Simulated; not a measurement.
# Y_Hf (+1) in a 96-atom cell of HfO2 (P2_1/c), part 2 of 2

One charge state (+1) of a substitutional impurity in HfO2 (P2_1/c), run in a cell of 96 host atoms with 1 Hf taken out and 1 Y put in.

Plane-wave PAW DFT, r2SCAN; relaxation and single points of a defect supercell at fixed charge in a uniform background.

So far: Set-up; Relaxing the atoms, r2SCAN.

## Step 3: Levels and charges at this geometry

Level of this step: plane-wave PAW DFT, r2SCAN; single point of a charged defect supercell on the structure relaxed with r2SCAN; PAW set soft_1.

Defect states can disperse in a cell of this size, so the energy is taken again at a 2×2×2 shifted mesh, on the relaxed structure. This run also reports how far each state near the gap is spread, and the spin density at the nuclei.

The sampling is now a 2×2×2 shifted mesh.

The input, qp1_M2.point/input.yaml:

```yaml
crystal:
  checkpoint: "../qp1_M2.relax.run"
  host: checkpoint
total_charge: 1
basis:
  ecutwfc: 500
  xc_grid: 2
hamiltonian:
  xc: r2scan
  pseudopotentials: { kind: paw, paw: { folder: soft_1 } }
kpoints:
  mp_grid: { grid: [2, 2, 2], shift: [0.5, 0.5, 0.5] }
magnetization:
  spin_polarized: true
  initial_magnetization: 2
  spin_locking: { lock_magnetization: hard }
scf:
  occupations: { method: fermi_dirac, width: 0.01 }
  max_iter: 80
output:
  forces: true
  eigenvalues: true
  charged_corrections:
    epsilon: [[5.04, 0.0, 0.14], [0.0, 5.06, 0.0], [0.14, 0.0, 4.74]]
    static_epsilon: [[21.35, 0.0, 1.58], [0.0, 19.46, 0.0], [1.58, 0.0, 15.71]]
    defect_position: [0.638089, 0.520914, 0.604131]
  eigenstates: { localisation: true }
  populations: true
  efg: {}
  band_densities: [{ bands: [v1, v1] }, { bands: [c1, c1] }]
  write_density: true
  write_potential: true
  volumetric_format: npy
checkpoint:
  read: "../qp1_M2.relax.run"
  write: "../qp1_M2.point.run"
  compress: false
  write_wavefunctions: false
  write_every: 100000
```

On the command line:

```bash
> dft run input.yaml --threads 32 --pin off --max-ram 56524MiB --backend cuda --events-out ev --progress --plain --runs-dir out --max-vram 78GiB
```

Numbers of over 12 decimals in the logs are rounded to 6 here.

Output:

```text
[...]
crystal.checkpoint: the structure is that of <dir>, a `relax` run, at its step 8: its result, under r2scan at a charge of 1 e; 96 atoms read, 0 with a starting moment; crystal.structure_sha256 for this input is
Y, Hf: output.efg is read without spin–orbit coupling, which moves field gradients at and beside such atoms by some per cent and up to a factor of two; PAW files take it under magnetization.noncollinear and magnetization.spin_orbit
[...]
Crystal: 96 atoms, lattice volume = 1107.655 Å³
Basis set: ecut = 500 eV, 28081 PW (Γ), exchange–correlation on 150×160×160 points (8 copies of the dense FFT grid, shifted against one another)
Bands: 722, of which v1, the nominal top of the filled ones, is band 600 counted from 1 (599 counted from 0)
Symmetry: 1 space group operations
[...]
k-points: 4 of 8 (time reversal used)
[...]
Stability of the state it starts from, as read at its close in the collinear treatment: not read, because the mixer in use, unlike msr1, does not test its closes by its own steps (another_mixer); its run was given moments
Starting moments: Σ|m| = 2 μB on 96 of 96 sites; this step starts from the density that it was given
[...]
SCF 1 converged in 9 iterations: F = -528204.547951 eV  dr2 = 2.26e-8
[...]
SCF converged after 9 iterations
[...]
--- Löwdin populations: 96 sites ---
  site symbol       q [e]    m [muB]
     0     Hf     24.4908    -0.0100
     1     Hf     24.4918    -0.0140
  [... 19 atoms left out ...]
    21      O      6.6458     0.0652
  [... 30 atoms left out ...]
    52      O      6.6983     0.0025
  [... 14 atoms left out ...]
    67      O      6.7004     0.0040
  [... 15 atoms left out ...]
    83      O      6.6383     0.1120
  [... 2 atoms left out ...]
    86     Hf     24.4788    -0.0109
    87      Y      9.8634    -0.0092
  [... 1 atom left out ...]
    89      O      6.7078     0.0043
    90      O      6.7082     0.0044
  [... 1 atom left out ...]
    92      O      6.6363     0.1053
  [... 3 atoms left out ...]
  spilling = 0.002662 (of n_electrons = 1200.000000)
--- Band densities, each state counted as filled ---
  window                                       electrons  max residual (eV)  cut levels
  bands: [v1, v1]                    1.000000 + 1.000000             1.4e-4           0
  bands: [c1, c1]                    1.000000 + 1.000000             1.4e-4           0
```

Elapsed: 17 s, on 1 × NVIDIA GB200 with 32 threads of Arm Neoverse V2, shared host; peak memory 5.3 GiB; 4.3 min of CPU time.

Under r2SCAN at a 2×2×2 shifted mesh the largest force component on this structure is 0.02 eV/Å.

From eigenstates.tsv, first k-point; energies on the run's zero. The participation number counts the atoms that a state is spread over, of 96; bands count from 0.

```csv
spin,band,energy (eV),occupation,participation,largest share on,share
down,593,12.045,1.00,35.9,O45,0.08
down,594,12.080,1.00,34.6,O84,0.10
down,595,12.119,1.00,42.9,O22,0.05
down,596,12.134,1.00,34.5,O93,0.07
down,597,12.198,1.00,43.1,O84,0.06
down,598,12.275,1.00,32.5,O93,0.06
down,599,12.461,0.00,22.9,O71,0.07
down,600,12.516,0.00,21.9,O84,0.08
down,601,17.327,0.00,55.4,Hf28,0.04
down,602,17.382,0.00,58.1,Hf16,0.04
down,603,17.500,0.00,63.9,Hf2,0.03
up,595,11.966,1.00,49.1,O71,0.05
up,596,11.997,1.00,43.5,O84,0.07
up,597,12.048,1.00,37.9,O93,0.05
up,598,12.112,1.00,42.3,O22,0.07
up,599,12.205,1.00,29.6,O36,0.05
up,600,12.260,1.00,29.6,O84,0.06
up,601,17.329,0.00,55.1,Hf28,0.04
up,602,17.383,0.00,57.7,Hf16,0.04
up,603,17.497,0.00,63.6,Hf2,0.03
up,604,17.642,0.00,57.3,Hf85,0.04
up,605,17.663,0.00,64.0,Hf28,0.04
```

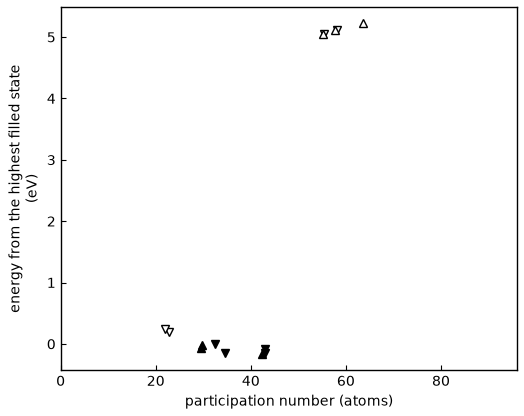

States next to the filling edge at the first k-point: energy against spread. Filled marks are occupied, open marks empty; triangles up and down are the spins.

Under r2SCAN at the first k-point of a 2×2×2 shifted mesh, the highest filled state is spin down, spread over 33 of 96 atoms, and the lowest empty one, 0.19 eV above it, is spin down, spread over 23 of 96 atoms.

Valence electrons by atom (Löwdin), nearest atoms first, with the excess over far atoms of the same element, which can also hold differences between inequivalent host sites (the log counts sites from 0):

```csv
atom,distance from the centre (Å),electrons,excess
Y88,0.05,9.863,-
O93,2.14,6.636,-0.053
O22,2.18,6.646,-0.043
O84,2.26,6.638,-0.051
O91,2.27,6.708,0.019
O68,2.28,6.700,0.011
O90,2.33,6.708,0.019
O53,2.34,6.698,0.009
```

The largest moments in the atoms' spheres: O84 0.10, O93 0.09, O71 0.08, O35 0.07, O11 0.07, O46 0.07 μB.

Isotropic hyperfine couplings from the contact spin densities (Fermi contact term with core polarisation, no dipolar part), the largest:

```csv
atom,isotope,distance from the centre (Å),contact spin density (e/Å³),A (MHz)
O84,17O,2.26,0.110,-4.9
O93,17O,2.14,0.104,-4.7
O71,17O,4.27,0.0944,-4.2
O35,17O,4.54,0.0854,-3.8
O11,17O,3.71,0.0817,-3.7
O46,17O,4.48,0.0798,-3.6
O70,17O,3.57,0.0780,-3.5
O95,17O,5.00,0.0770,-3.5
O48,17O,4.88,0.0764,-3.4
O81,17O,4.81,0.0763,-3.4
```

From the caveats of place-levels on the r2SCAN run of this state at a 2×2×2 shifted mesh, each cut to its opening words:

- charge +1 (2 μB): it parts from the run at its places by a charge that spreads by about 4.6 Å along one vector (1.8 Å or more is wide), by its potential at epsilon [[5.04, 0, [...]
- charge +1 (2 μB): a band-filling correction moves a carrier to the host's band edge, which changes its energy by -0.050 eV
- charge +1 (2 μB): the far atoms show a dipole or second moment of the defect's charge, for which the correction takes or leaves out 0.076 eV: further moments aren't read, and [...]
- charge +1 (2 μB): its displacements don't fall off away from the defect: farther atoms stand 0.016 Å off the host's places
- charge +1 (2 μB): flagged: stability check not made

## Step 4: Summary of results

```
charge                                                                 : +1
total moment                                                           : 2.00 μB, locked in the input
energy gained in the first finished relaxation of this state as set up : 2.95 eV, from the randomly displaced start
largest displacement from the ideal sites                              : 0.14 Å
neighbours of Y88                                                      : O 2.16, O 2.18, O 2.24, O 2.29, O 2.29, O 2.31, O 2.34 Å
move of Y88 off its site                                               : 0.05 Å
highest filled state at the first k-point                              : spin down, spread over 33 of 96 atoms
lowest empty state at the first k-point                                : 0.19 eV above it, spin down, spread over 23 of 96 atoms
largest moment in an atom's sphere                                     : 0.10 μB on O84; 1 other comes within a tenth of that
```

What this shows: At charge +1 the cell relaxes by 2.95 eV from its start (a figure that depends in part on that start) in its first finished relaxation; after the last one (r2SCAN) atoms stand up to 0.14 Å from the ideal sites; at the first k-point the highest filled state is spread over 33 of 96 atoms and the lowest empty one lies 0.19 eV above it. place-levels (r2SCAN) holds charge +1 at 2 μB (lowest) and 0 μB (0.09 eV over the lowest), and puts (+1/0) at -0.04 eV (with band filling) above the valence top, with a gap of 4.60 eV. The energy fell by 2.947 eV from the randomly displaced start; against the sites as typed, O68 ends farthest off, by 0.14 Å. Against a neutral run at the same places, place-levels reads the difference in charge as wide (4.63 Å where it is widest against the cell, wide from 1.81 Å); the carrier so read can be that of either run. Under r2SCAN at a 2×2×2 shifted mesh, the place-levels run that reads this state adds a band-filling term of -0.05 eV, which it does where it finds carriers beyond a band edge of the host. Under r2SCAN the spin or a carrier reads as spread out; as far as it is, those hyperfine couplings shrink as the cell grows and aren't those of a centre alone. Limits: r2SCAN makes the gap too small and tends to spread out bound carriers; spin–orbit coupling, which can matter with heavy atoms, is left out.

[Logs are printed without paths, hosts, clocks, repeated set-up lines and the standing remarks that a program may print on its own settings, such as how far it seeks lower states.]

[Hosts, paths, dates, database ids (printed as entryN), source tags and the programs' standing remarks are cut or masked in the printed files.]

[A defect's name tells the site on which it was built; relaxed atoms can leave that site.]

[For some hosts the program warned that the k-mesh of the response run may be too coarse for force constants and the static dielectric constant; such warnings are not shown here.]
